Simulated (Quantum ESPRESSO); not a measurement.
# The B K edge of MgB₂, by direction of the field

MgB₂, hexagonal, space group P6/mmm (No. 191), with a = 3.085 Å and c = 3.523 Å. The absorbing B atom has three B at 1.78 Å as nearest neighbours. The B K edge was computed with PBE in Quantum ESPRESSO's XSpectra, from dipole transitions into the empty bands. One of the 27 atoms of the repeated cell carries a core hole, and the excited electron sits in the lowest empty state. Each line is drawn as a Lorentzian of 0.4 eV half width that widens to 1.75 eV at 25 eV.

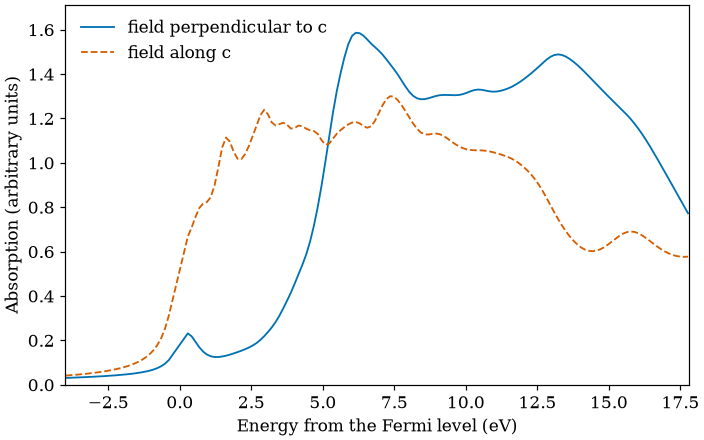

The highest maximum belongs to the field perpendicular to c, at 6.2 eV; the curve for the field along c peaks at 7.4 eV with 82 % of that height. Over the first 5 eV the field along c meets 3.5 times the absorption of the field perpendicular to c. At a K edge the field picks out the empty p states that point along it, so the difference shows how these are oriented. The curves are means over the equivalent atoms of the cell. Only 6.4 Å part a hole from its images, so a larger cell could change the shape somewhat.

Run times and hardware (PBE, MgB2, cutoff 58 Ry), all on 4 MPI ranks of Arm Neoverse V1, shared host:

| program | run | atoms | k-mesh | core hole | wall time |
| --- | --- | --- | --- | --- | --- |
| Quantum ESPRESSO's pw.x | SCF | 3 | 10×10×8 | – | 5.8 s |
| Quantum ESPRESSO's pw.x | SCF | 27 | 4×4×4 | XCH | 2.3 min |
| Quantum ESPRESSO's xspectra.x | absorption spectrum | 27 | 5×5×5 | XCH | 20 min |

Each time is that of one step. Some steps read the files of earlier runs, which need not all be listed here.

[This study's Quantum ESPRESSO runs used version 7.5.]
